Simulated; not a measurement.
## Grüneisen parameters and expansion of HfS2 (P-3m1)

Aim: how the vibrations of HfS2 shift with volume, and the expansion that follows. The starting cell is a computed one from a database.

Method: DFT LDA, scalar-relativistic, plane waves, PAW; PAW set soft_1.

## Step 1: The starting structure

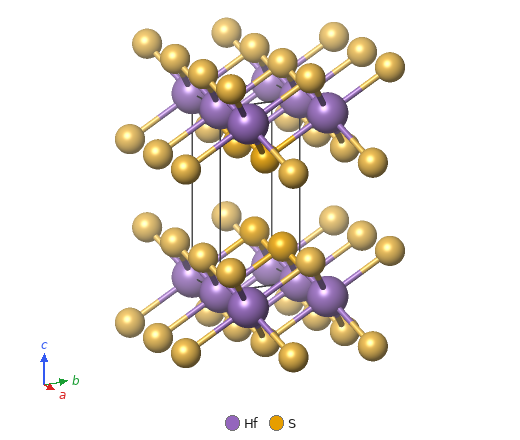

The cell as given, slightly off an axis (hafnium purple, sulfur orange). 2×1×1 cells are drawn. Some periodic images of atoms are drawn too.

Structure file:

```cif
data_structure
_symmetry_space_group_name_H-M 'P-3m1'
_symmetry_Int_Tables_number 164
_cell_length_a 3.6397
_cell_length_b 3.6397
_cell_length_c 6.0556
_cell_angle_alpha 90.000
_cell_angle_beta 90.000
_cell_angle_gamma 120.000
_cell_volume 69.47
loop_
_atom_site_label
_atom_site_type_symbol
_atom_site_symmetry_multiplicity
_atom_site_Wyckoff_symbol
_atom_site_fract_x
_atom_site_fract_y
_atom_site_fract_z
_atom_site_occupancy
Hf1 Hf 1 a 0.00000 0.00000 0.00000 1
S1 S 2 d 0.66667 0.33333 0.76395 1
```

## Step 2: Probe on a coarse mesh

Before spending time, one coarse run tells the gap and the pressure of the starting cell.

Contents of input.yaml:

```yaml
crystal:
  lattice:
    - [3.63966418, 0.0, 0.0]
    - [-1.81983209, 3.1520416411, 0.0]
    - [0.0, 0.0, 6.05556247]
  atoms:
    - { symbol: Hf, position: [0.0, 0.0, 0.0] }
    - { symbol: S, position: [0.66666667, 0.33333333, 0.76395205] }
    - { symbol: S, position: [0.33333333, 0.66666667, 0.23604795] }
kpoints:
  mp_grid: { grid: [6, 6, 4] }
hamiltonian:
  xc: lda
  pseudopotentials: { kind: paw, paw: { folder: soft_1 }, xc_functional: pbe }
scf:
  occupations: { method: gaussian, width: 0.1 }
  lower_state_search: "off"
output:
  forces: true
  stress: true
  eigenvalues: true
```

Launch:

```console
dft run input.yaml --threads 18 --pin off --max-ram 92160MiB --backend cuda --events-out ev --progress --plain --runs-dir out --max-vram 78GiB
```

Numbers of over 12 decimals in the logs are rounded to 6 here.

Output:

```text
Engine: dft, aarch64-unknown-linux-gnu
Pseudopotentials: kind: paw
Pseudopotential: Hf, paw, valence charge 26, recommended cutoff 420 eV (normal), soft_1/Hf.paw
Pseudopotential: S, paw, valence charge 6, recommended cutoff 420 eV (normal), soft_1/S.paw
Functional definition: SPW92
  exchange = slater_x
  correlation = pw_c
device memory: the entry about to start is reckoned to put 1.0 GiB on a device that reports 130.1 GiB free (of which the cap on the GPU budget leaves the run 78.0 GiB)
GPU FFT provider: cuFFT
GPU libraries: cuBLAS 13.8.1, cuFFT 12.4.0, cuSOLVER 12.3.2
GPU matrix products: emulated (plane waves: as basis.precision tells), large ones in fixed point in workspaces of 1.00 GiB
Crystal: 3 atoms, lattice volume = 69.472 Å³
Basis set: ecut = 420 eV, 1317 PW (Γ)
Bands: 23, of which v1, the nominal top of the filled ones, is band 19 counted from 1 (18 counted from 0)
Symmetry: 12 space group operations
Space group: P-3m1 (ITA 164), of the structure as read, at distance tolerance 4.1e-5 Å
k-points: 24 of 144
Non-local potential: Hf, projectors of the file, l = 0: 3, l = 1: 2, l = 2: 2, l = 3: 3
Non-local potential: S, projectors of the file, l = 0: 2, l = 1: 2, l = 2: 1
PAW form: soft (Blöchl's): semilocal exchange-correlation on the pseudo side does not see the compensation charge
PAW frozen core: Hf, regenerated for the run's functional, and the local potential with it (the file was generated under x = pbe(κ = 0.804, μ = 0.219515), c = pbe(β = 0.066725))
PAW frozen core: S, regenerated for the run's functional, and the local potential with it (the file was generated under x = pbe(κ = 0.804, μ = 0.219515), c = pbe(β = 0.066725))
PAW one-centre angular grid: Hf, 590 points (default); XC on 64 Gauss nodes
PAW one-centre angular grid: S, 110 points (default); XC on 64 Gauss nodes
Initial density: superposition of atomic densities (chi_scale 0.1, normalization cell, long waves kept (reshape's long-wave potential 0.09 eV rms))
Initial wavefunctions: pseudopotential atomic-orbital guess
GPU buffer pool allocated for 28125 grid points (all kernels)
GPU transforms: local potential and band sums: pruned to the plane-wave sphere, on 25×25×45
Functional: x = slater, c = lda
SCF iter   1: F=—  HF=-17222.972797 eV  |F-HF|=—  |Δ(HF+E_count)|=         —  Δρ=6.05e-2  dr2=7.78e0  ethr=3.10e-3  ⟨swp⟩=6.1  Hψ=2645  notcnv=0
preconditioner: auto → Resta (q_TF=auto, 2.467 Å⁻¹)  ε∞=4.9  [insulator: Δε(μ)=0.488 eV  Ē_g=12.318 eV  σ=0.100 eV  W_gap=1.00  n_scr=22 (ndim 8)  ℏωp=24.4 eV  f_vac=0.057  D(μ)=0.00/eV (n_scr^D=0)  ε∞_Penn≈4.9]
SCF iter   2: F=—  HF=-17221.466313 eV  |F-HF|=—  |Δ(HF+E_count)|=    1.51e0  Δρ=2.24e-2  dr2=5.89e-1  ethr=3.10e-3  ⟨swp⟩=3.0  Hψ=1318  notcnv=0
SCF iter   3: F=—  HF=-17221.274100 eV  |F-HF|=—  |Δ(HF+E_count)|=   1.92e-1  Δρ=1.11e-2  dr2=1.37e-1  ethr=1.55e-3  ⟨swp⟩=2.0  Hψ=1007  notcnv=0
SCF iter   4: F=—  HF=-17221.237558 eV  |F-HF|=—  |Δ(HF+E_count)|=   3.65e-2  Δρ=5.03e-3  dr2=1.95e-2  ethr=3.61e-4  ⟨swp⟩=2.0  Hψ=1104  notcnv=0
SCF iter   5: F=—  HF=-17221.234679 eV  |F-HF|=—  |Δ(HF+E_count)|=   2.88e-3  Δρ=1.69e-3  dr2=2.31e-3  ethr=5.13e-5  ⟨swp⟩=2.0  Hψ=1066  notcnv=0
SCF iter   6: F=—  HF=-17221.234495 eV  |F-HF|=—  |Δ(HF+E_count)|=   1.84e-4  Δρ=3.82e-4  dr2=1.28e-4  ethr=6.08e-6  ⟨swp⟩=2.0  Hψ=892  notcnv=0
SCF iter   7: F=—  HF=-17221.234613 eV  |F-HF|=—  |Δ(HF+E_count)|=   1.18e-4  Δρ=9.78e-5  dr2=1.61e-5  ethr=3.36e-7  ⟨swp⟩=2.1  Hψ=954  notcnv=0
SCF iter   8: F=—  HF=-17221.234578 eV  |F-HF|=—  |Δ(HF+E_count)|=   3.47e-5  Δρ=2.24e-5  dr2=3.94e-7  ethr=4.24e-8  ⟨swp⟩=2.0  Hψ=905  notcnv=0
SCF iter   9: F=-17221.234578 eV  HF=-17221.234578 eV  |F-HF|=7.30e-9  |Δ(HF+E_count)|=   1.29e-7  Δρ=5.51e-6  dr2=3.18e-8  ethr=2.63e-10  ⟨swp⟩=6.8  Hψ=2932  notcnv=0
SCF 1 converged in 9 iterations: F = -17221.234578 eV  dr2 = 3.18e-8
  greatest PAW one-centre occupation: 0.998 electrons in one spin orbital (limit 2), on the Hf atom at site 0 (counted from 0), in its partial waves of l = 3
SCF converged after 9 iterations
Free energy (F): -17221.234578 eV
Harris-Foulkes:  -17221.234578 eV  (|F-HF|=7.30e-9)
Internal energy: -17221.234578 eV  (E = F + TS)
E sigma→0 (E₀):  -17221.234578 eV
Fermi energy:    8.127807 eV
--- Per-component energies (eV) ---
  E_band       = -261.521560
  E_kinetic    = 616.883046
  E_local      = -9767.059082  (includes V_loc(G=0)·N_el)
  E_nonlocal   = 145.872602
  E_hartree    = 4624.944285
  E_xc         = -439.770641
  E_vxc        = -419.548437  (∫ρ·V_xc dr)
  E_paw        = -8608.563940  (= ΣΔE_a)
  E_vpaw       = -87.549413  (= ΣTr[D̂ρ^β])
  E_aug_tail   = 0.000102  (compensation charges beyond the density's cutoff)
  E_ewald      = -3796.304433
  E_core_change = 2.763483  (= ΣΔE_core)
  E_smearing   = -0.000000  (= −TS)
  E_closure    = 0.000000  (closes the sum)
  Σ components = -17221.234578   (vs F -17221.234578, Δ=0.00e0)
--- Forces (eV/Å), atoms counted from 1 ---
  atom   1  Hf    -0.00000000     0.00000000    -0.00000000
  atom   2  S      0.00000000     0.00000000     0.21932716
  atom   3  S      0.00000000    -0.00000000    -0.21932716
  max |Σ_I F_I| component: 2.78e-17 eV/Å
--- Stress (GPa, compression-positive) ---
       -4.367232       0.000000       0.000000
        0.000000      -4.367232       0.000000
        0.000000       0.000000      -2.823444
  P = ⅓ Tr σ = -3.8526 GPa (-38.526 kbar)
--- Band table (eV; the first three rows and the last of 24) ---
  k-point 0: bands = [... 15 lower, 4.8359, 7.5718, 7.6084, 7.6084, 9.4799, 9.4799, 10.1461, 12.8152]
  k-point 1: bands = [... 15 lower, 4.8488, 6.7865, 7.5621, 7.5621, 9.4648, 9.4648, 10.3246, 13.2745]
  k-point 2: bands = [... 15 lower, 4.8619, 5.9553, 7.5166, 7.5166, 9.4494, 9.4494, 10.4051, 13.4434]
  k-point 23: bands = [... 15 lower, 3.9743, 5.5633, 5.8525, 5.8525, 10.2303, 10.9149, 10.9149, 13.7341]
```

Run time: 1.2 s. Hardware: 1 × NVIDIA GB200 with 18 threads of Arm Neoverse V2, shared host; peak memory 1.1 GiB; 2 s of CPU time.

A gap read on the k-mesh alone can miss the band edges.

Numbers from this step:

* pressure: -3.853 GPa
* gap on the k-mesh: 1.040 eV
* volume per atom: 23.16 Å³/atom

Force by atom:

```
atom  x (eV/Å)  y (eV/Å)  z (eV/Å)   size
 Hf1     0.000     0.000     0.000  0.000
  S2     0.000     0.000     0.219  0.219
  S3     0.000     0.000    -0.219  0.219
```

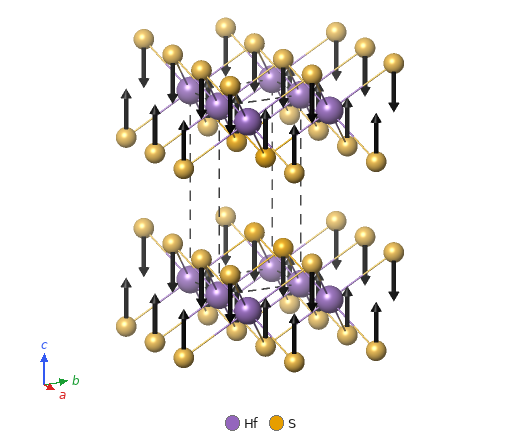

Force as arrows, the longest 0.219 eV/Å. 2×1×1 cells are drawn. Some periodic images of atoms are drawn too.

The start is under -3.9 GPa at this level and looks like an insulator or semiconductor on this mesh.

## Step 3: Finding the static equilibrium

Phonons are second derivatives about a minimum, so cell and atoms are relaxed first, inside the symmetry of the start.

input.yaml, the sections that differ from step 2:

```yaml
kpoints:
  mp_grid: { grid: [9, 9, 6] }
scf:
  occupations: { method: gaussian, width: 0.02 }
  lower_state_search: "off"
relax:
  adjacent_minimum: "off"
  f_tol: 0.005
  max_steps: 80
  cell: { stress_tol: 0.05 }
# crystal, hamiltonian, output: as in step 2
```

Output:

```text
[...]
Crystal: 3 atoms, lattice volume = 69.472 Å³
Basis set: ecut = 420 eV, 1317 PW (Γ)
Bands: 23, of which v1, the nominal top of the filled ones, is band 19 counted from 1 (18 counted from 0)
Symmetry: 12 space group operations
[...]
k-points: 62 of 486
[...]
SCF iter   1: F=—  HF=-17222.990489 eV  |F-HF|=—  |Δ(HF+E_count)|=         —  Δρ=6.06e-2  dr2=7.83e0  ethr=3.10e-3  ⟨swp⟩=6.1  Hψ=6719  notcnv=0
[...]
SCF iter   2: F=—  HF=-17221.479016 eV  |F-HF|=—  |Δ(HF+E_count)|=    1.51e0  Δρ=2.24e-2  dr2=5.92e-1  ethr=3.10e-3  ⟨swp⟩=3.0  Hψ=3432  notcnv=0
[...]
SCF iter   9: F=-17221.246015 eV  HF=-17221.246015 eV  |F-HF|=3.93e-9  |Δ(HF+E_count)|=   1.51e-7  Δρ=5.75e-6  dr2=3.24e-8  ethr=2.63e-10  ⟨swp⟩=6.8  Hψ=7862  notcnv=0
SCF 1 converged in 9 iterations: F = -17221.246015 eV  dr2 = 3.24e-8
[...]
relax step   1: F+E_penalty+E_count = -17221.24601454 eV  Δ(F+E_penalty+E_count) = +0.000e0 eV  max|allowed force component| = 2.098e-1 eV/Å  Δτ_max = 0.0000 Å  P = -3.928 GPa  Ω = 69.472 Å³  (9 SCF iters, dr2 threshold 1.00e-7 eV, accepted)
[...]
Crystal: 3 atoms, lattice volume = 61.421 Å³
Basis set: ecut = 420 eV, 1189 PW (Γ)
[...]
iter 1 solved again at ethr=1.36e-3 eV; its pass at ethr=3.10e-3 eV (dr2=5.17e-1 eV) is discarded
[...]
SCF iter   2: F=—  HF=-17221.294583 eV  |F-HF|=—  |Δ(HF+E_count)|=   9.88e-2  Δρ=5.35e-3  dr2=5.04e-2  ethr=1.36e-3  ⟨swp⟩=2.6  Hψ=2062  notcnv=0
[...]
SCF iter   8: F=-17221.277449 eV  HF=-17221.277449 eV  |F-HF|=2.50e-8  |Δ(HF+E_count)|=   9.55e-8  Δρ=4.96e-6  dr2=2.25e-8  ethr=7.89e-10  ⟨swp⟩=6.4  Hψ=7212  notcnv=0
SCF 2 converged in 8 iterations: F = -17221.277449 eV  dr2 = 2.25e-8
relax step   2: F+E_penalty+E_count = -17221.27744851 eV  Δ(F+E_penalty+E_count) = -3.143e-2 eV  max|allowed force component| = 4.979e-2 eV/Å  Δτ_max = 0.1089 Å  P = +2.041 GPa  Ω = 61.421 Å³  energy of the carried Pulay correction = +2.176e-3 eV  (8 SCF iters, dr2 threshold 3.00e-7 eV, accepted)
[...]
Crystal: 3 atoms, lattice volume = 63.403 Å³
[...]
SCF 3 converged in 7 iterations: F = -17221.310954 eV  dr2 = 6.19e-8
relax step   3: F+E_penalty+E_count = -17221.31095442 eV  Δ(F+E_penalty+E_count) = -3.351e-2 eV  max|allowed force component| = 2.663e-2 eV/Å  Δτ_max = 0.0221 Å  P = -0.322 GPa  Ω = 63.403 Å³  energy of the carried Pulay correction = +1.615e-3 eV  (7 SCF iters, dr2 threshold 3.00e-7 eV, accepted)
[...]
relax step   4: F+E_penalty+E_count = -17221.31292753 eV  Δ(F+E_penalty+E_count) = -1.973e-3 eV  max|allowed force component| = 6.630e-2 eV/Å  Δτ_max = 0.0035 Å  P = +0.166 GPa  Ω = 62.948 Å³  energy of the carried Pulay correction = +1.743e-3 eV  (5 SCF iters, dr2 threshold 3.00e-7 eV, accepted)
[...]
relax step   5: F+E_penalty+E_count = -17221.31446954 eV  Δ(F+E_penalty+E_count) = -1.542e-3 eV  max|allowed force component| = 9.008e-3 eV/Å  Δτ_max = 0.0269 Å  P = +0.026 GPa  Ω = 62.028 Å³  energy of the carried Pulay correction = +2.002e-3 eV  (7 SCF iters, dr2 threshold 2.75e-7 eV, accepted)
[...]
relax step   6: F+E_penalty+E_count = -17221.31453085 eV  Δ(F+E_penalty+E_count) = -6.131e-5 eV  max|allowed force component| = 3.963e-4 eV/Å  Δτ_max = 0.0066 Å  P = -0.013 GPa  Ω = 62.292 Å³  energy of the carried Pulay correction = +1.928e-3 eV  (6 SCF iters, dr2 threshold 3.52e-8 eV, accepted)
[...]
SCF iter   3: F=—  HF=-17221.313044 eV  |F-HF|=—  |Δ(HF+E_count)|=   6.36e-8  Δρ=3.99e-5  dr2=1.82e-7  ethr=2.66e-9  ⟨swp⟩=2.0  Hψ=2433  notcnv=0
[...]
SCF iter   7: F=-17221.313044 eV  HF=-17221.313044 eV  |F-HF|=3.64e-12  |Δ(HF+E_count)|=  2.18e-11  Δρ=1.48e-7  dr2=1.25e-11  ethr=1.00e-12  ⟨swp⟩=7.0  Hψ=7663  notcnv=0
SCF 7 converged in 7 iterations: F = -17221.313044 eV  dr2 = 1.25e-11
relax step   7: F+E_penalty+E_count = -17221.31304362 eV  Δ(F+E_penalty+E_count) = +1.487e-3 eV  max|allowed force component| = 4.716e-4 eV/Å  Δτ_max = 0.0000 Å  P = -0.024 GPa  Ω = 62.292 Å³  stress off target by 3.83e-2 GPa  SCF on the basis re-selected at this cell (its energy is not comparable with the rows above)  (7 SCF iters)
basis re-selected at this cell: Δ(F+E_penalty+E_count) = +1.487e-3 eV, ΔP = -0.011 GPa vs the last step (what re-selecting the basis moved, of the pressure what is left beyond the Pulay correction that the steps carried, after the strain that the cell walked since its last selection, with what the two solves' SCF thresholds leave and, on support functions, any second-order correction that the steps lacked; it is no measure of the basis error at this ecutwfc). The dense FFT grid was sized anew with the basis: this SCF ran on 24×24×40 points, the steps before it on 25×25×45, so part of this shift can come from that change (see relax.cell in the input reference). [rest of the remark cut]
SCF converged after 7 iterations
Free energy (F): -17221.313044 eV
[...]
Internal energy: -17221.313044 eV  (E = F + TS)
E sigma→0 (E₀):  -17221.313044 eV
Fermi energy:    9.797636 eV
[...]
--- Forces (eV/Å), atoms counted from 1 ---
  atom   1  Hf     0.00000000     0.00000000     0.00000000
  atom   2  S      0.00000000     0.00000000    -0.00047164
  atom   3  S      0.00000000    -0.00000000     0.00047164
  max |Σ_I F_I| component: 9.25e-18 eV/Å
--- Stress (GPa, compression-positive) ---
       -0.016832      -0.000000       0.000000
        0.000000      -0.016832       0.000000
        0.000000       0.000000      -0.038253
  P = ⅓ Tr σ = -0.0240 GPa (-0.240 kbar)
--- Band table (eV; the first three rows and the last of 62) ---
  k-point 0: bands = [... 15 lower, 6.4189, 9.3218, 9.3218, 9.4875, 11.1513, 11.1513, 11.6842, 14.6115]
  k-point 1: bands = [... 15 lower, 6.4337, 8.9134, 9.2684, 9.2684, 11.1349, 11.1349, 11.8701, 14.7573]
  k-point 2: bands = [... 15 lower, 6.4642, 7.8308, 9.1641, 9.1641, 11.1017, 11.1017, 12.0390, 15.0755]
  k-point 61: bands = [... 15 lower, 5.4536, 6.8237, 7.4023, 7.4023, 12.0533, 12.4762, 12.4762, 15.7676]
--- Relaxed structure (6 steps of the walk, 6 accepted, 1 SCFs on fresh bases) ---
  F+E_penalty+E_count = -17221.31304362 eV   max|allowed force component| = 4.716e-4 eV/Å   (the final SCF, on the basis selected at the relaxed cell)
  cell:  # Å, volume = 62.2917 Å³
    - [3.556922, 0, -2.259717228591059e-17]
    - [-1.778461, 3.080384, 1.1298586142955292e-17]
    - [-3.759648738340768e-17, 0, 5.685268]
  atoms:
    - { symbol: Hf, position: [0, 0, -1.9097851323427455e-19] }
    - { symbol: S, position: [0.666667, 0.333333, 0.745695] }
    - { symbol: S, position: [0.333333, 0.666667, 0.254305] }
```

Run time: 10 s. Hardware: 1 × NVIDIA GB200 with 18 threads; peak memory 1.1 GiB; 23 s of CPU time.

Step by step:

```
step  energy less that of the first step (eV)  largest force component (eV/Å)  pressure (GPa)  volume (Å³)
   1                                   0.0000                          0.2098           -3.93        69.47
   2                                  -0.0314                          0.0498            2.04        61.42
   3                                  -0.0649                          0.0266           -0.32        63.40
   4                                  -0.0669                          0.0663            0.17        62.95
   5                                  -0.0685                          0.0090            0.03        62.03
   6                                  -0.0685                          0.0004           -0.01        62.29
  7*                                  -0.0670                          0.0005           -0.02        62.29
```

Relaxation steps marked * repeat the geometry before them on a plane-wave basis chosen anew for their cell, so energy and pressure can jump there.

Forces are held to the 12 operations that the run works with; a distortion that breaks them can't arise in this run.

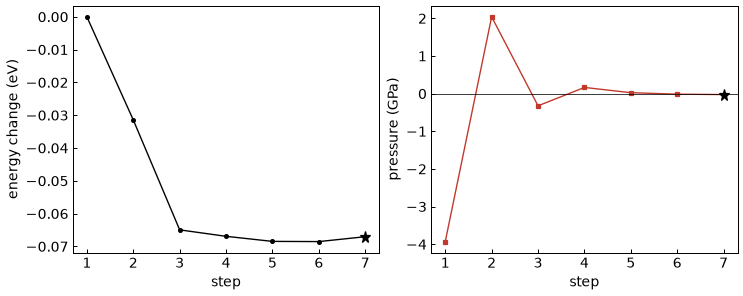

Energy and pressure along the relaxation. Stars mark steps on a basis chosen anew.

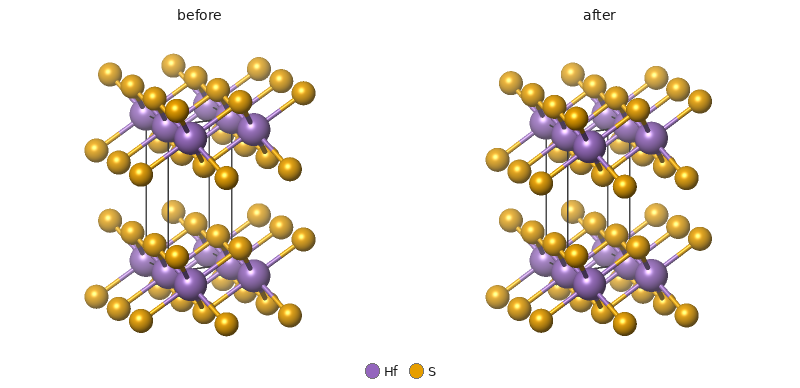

The structure before and after the relaxation, drawn at the same scale.

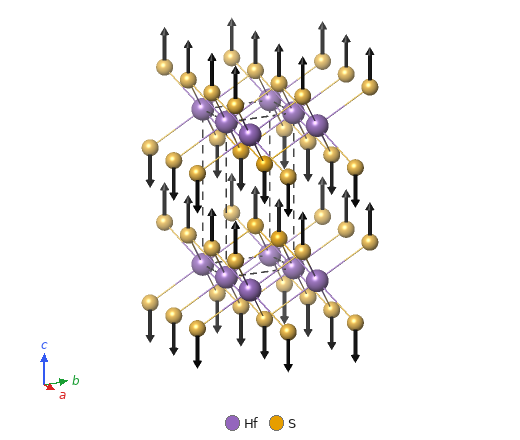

Displacements in the relaxation, exaggerated, measured against the changing cell; the longest in the cell stands for 0.10 Å. 2×1×1 cells are drawn. Some periodic images of atoms are drawn too.

```
conventional cell, symmetrised  before  after   change
                         a (Å)   3.640  3.557   -2.3 %
                         b (Å)   3.640  3.557   -2.3 %
                         c (Å)   6.056  5.685   -6.1 %
              volume (Å³/atom)   23.16  20.76  -10.3 %
```

The atoms that moved most (Å, as changes of fractional coordinates times the final cell):

```
atom     dx     dy      dz  length
  S2  0.000  0.000  -0.104   0.104
  S3  0.000  0.000   0.104   0.104
```

The relaxed structure:

```
Hf S
1.0
     3.55692    0.00000    0.00000
    -1.77846    3.08038    0.00000
     0.00000    0.00000    5.68527
Hf S
1 2
Direct
  0.00000 0.00000 0.00000
  0.66667 0.33333 0.74569
  0.33333 0.66667 0.25431
```

Numbers from this step:

- pressure: -0.02397 GPa
- gap on the k-mesh: 0.6214 eV
- volume per atom: 20.76 Å³/atom

The relaxation ends with a largest force component of 4.7e-4 eV/Å and a pressure of -0.02 GPa.

## Step 4: A second relaxation

The relaxation is run once more from where the first one ended, as the script does after a large change of volume or of the gap, with mesh and occupations reviewed.

input.yaml, the sections that differ from step 3:

```yaml
crystal:
  lattice:
    - [3.5569216026, 0.0, 0.0]
    - [-1.7784608013, 3.0803844672, 0.0]
    - [0.0, 0.0, 5.6852684718]
  atoms:
    - { symbol: Hf, position: [0.0, 0.0, 0.0] }
    - { symbol: S, position: [0.6666666667, 0.3333333333, 0.7456948486] }
    - { symbol: S, position: [0.3333333333, 0.6666666667, 0.2543051514] }
# kpoints, hamiltonian, scf, output, relax: as in step 3
```

Output:

```text
[...]
GPU FFT provider: cuFFT
GPU libraries: cuBLAS 13.8.1, cuFFT 12.4.0, cuSOLVER 12.3.2
[...]
Crystal: 3 atoms, lattice volume = 62.292 Å³
Basis set: ecut = 420 eV, 1213 PW (Γ)
Bands: 23, of which v1, the nominal top of the filled ones, is band 19 counted from 1 (18 counted from 0)
Symmetry: 12 space group operations
[...]
k-points: 62 of 486
[...]
--- Relaxed structure (1 steps of the walk, 1 accepted, 1 SCFs on fresh bases) ---
[...]
cell:  # Å, volume = 62.2917 Å³
    - [3.556922, 0.0, 0.0]
    - [-1.778461, 3.080384, 0.0]
    - [0.0, 0.0, 5.6852684718]
  atoms:
    - { symbol: Hf, position: [0.0, 0.0, 0.0] }
    - { symbol: S, position: [0.666667, 0.333333, 0.745695] }
    - { symbol: S, position: [0.333333, 0.666667, 0.2543051514] }
[key lines of the parts left out:]
SCF converged after 8 iterations
Free energy (F): -17221.313044 eV
Fermi energy:    9.797635 eV
P = ⅓ Tr σ = -0.0240 GPa (-0.240 kbar)
```

Run time: 3.2 s. Hardware: 1 × NVIDIA GB200 with 18 threads; peak memory 1.1 GiB; 6.8 s of CPU time.

Little changed from the start: no atom moved by 0.005 Å and no cell edge by 0.1 %.

## Step 5: Tight relaxation

The thresholds are tightened for a last relaxation ahead of the phonons, and where mesh or smearing change with them the cell follows.

Edit input.yaml of step 4 so:

```diff
@@ -15,3 +15,3 @@
 scf:
-  occupations: { method: gaussian, width: 0.02 }
+  occupations: { method: fixed }
   lower_state_search: "off"
@@ -23,4 +23,4 @@
   adjacent_minimum: "off"
-  f_tol: 0.005
-  max_steps: 80
-  cell: { stress_tol: 0.05 }
+  f_tol: 0.001
+  max_steps: 60
+  cell: { stress_tol: 0.01 }
```

Output:

```text
[...]
Crystal: 3 atoms, lattice volume = 62.292 Å³
Basis set: ecut = 420 eV, 1213 PW (Γ)
Bands: 23, of which v1, the nominal top of the filled ones, is band 19 counted from 1 (18 counted from 0)
Symmetry: 12 space group operations
[...]
k-points: 62 of 486
[...]
--- Relaxed structure (3 steps of the walk, 3 accepted, 1 SCFs on fresh bases) ---
[...]
cell:  # Å, volume = 62.2260 Å³
    - [3.556627, 0.0, -3.83728976707003e-19]
    - [-1.778313, 3.080129, 1.918644883534983e-19]
    - [-6.133399879732672e-19, 0, 5.680215]
  atoms:
    - { symbol: Hf, position: [0, 0, 0] }
    - { symbol: S, position: [0.666667, 0.333333, 0.745472] }
    - { symbol: S, position: [0.333333, 0.666667, 0.254528] }
[key lines of the parts left out:]
SCF converged after 8 iterations
Free energy (F): -17221.313058 eV
Fermi energy:    9.510143 eV
P = ⅓ Tr σ = 0.0048 GPa (0.048 kbar)
```

Elapsed: 6.1 s, on 1 × NVIDIA GB200 with 18 threads; peak memory 1.1 GiB; 13 s of CPU time.

Little changed from the start: no atom moved by 0.005 Å and no cell edge by 0.1 %.

This step gave:

```
pressure          : 0.004849 GPa
gap on the k-mesh : 0.6151 eV
volume per atom   : 20.74 Å³/atom
```

The residual pressure is 0.0048 GPa, small enough for phonons.

[end of part 1 of 5]

[Logs are printed without paths, hosts, clocks, repeated set-up lines and the standing remarks that a program may print on its own settings, such as how far it seeks lower states.]

[Hosts, paths, dates, database ids (printed as entryN), source tags and the programs' standing remarks are cut or masked in the printed files.]

[A step with changed settings may run another functional than the one named; its input shows which.]

[Of the runs on displaced cells, only some may be shown.]
